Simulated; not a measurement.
# How the atoms sit in SrMn₂P₂

SrMn₂P₂, trigonal, space group P3̄m1 (No. 164), with a = 4.027 Å and c = 7.045 Å. The picture shows the structure after relaxing cell and atoms with PBE.

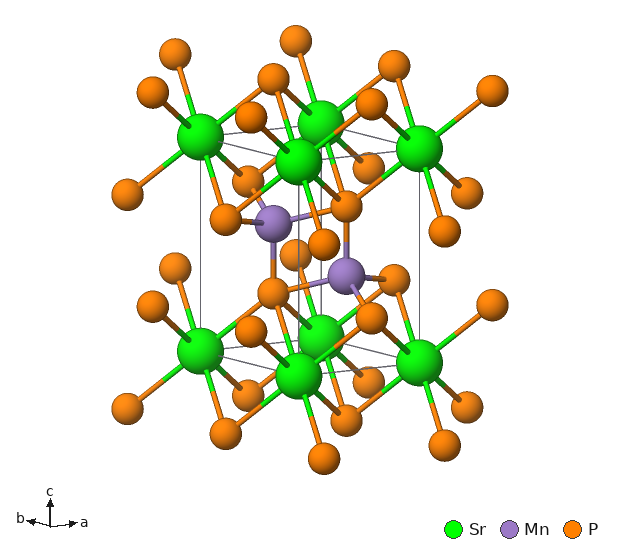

Thin lines mark the conventional cell. Atoms beyond the cell are drawn where they complete the neighbours of those inside.

## Questions

1. By how many P atoms is Sr surrounded, and in which shape?
2. How many P atoms surround each Mn, and how are they arranged?

## Answers

1. Six P, at the corners of a distorted octahedron, 3.09 Å away.
2. Four P, at the corners of a distorted tetrahedron, one at 2.29 Å and three at 2.43 Å.

Measured cost: 3.1 min on 4 threads of Arm Neoverse V2, shared host (cell relaxation, PBE, spin-polarised, SrMn2P2, 5 atoms, k-mesh 15×15×6, cutoff 420 eV).
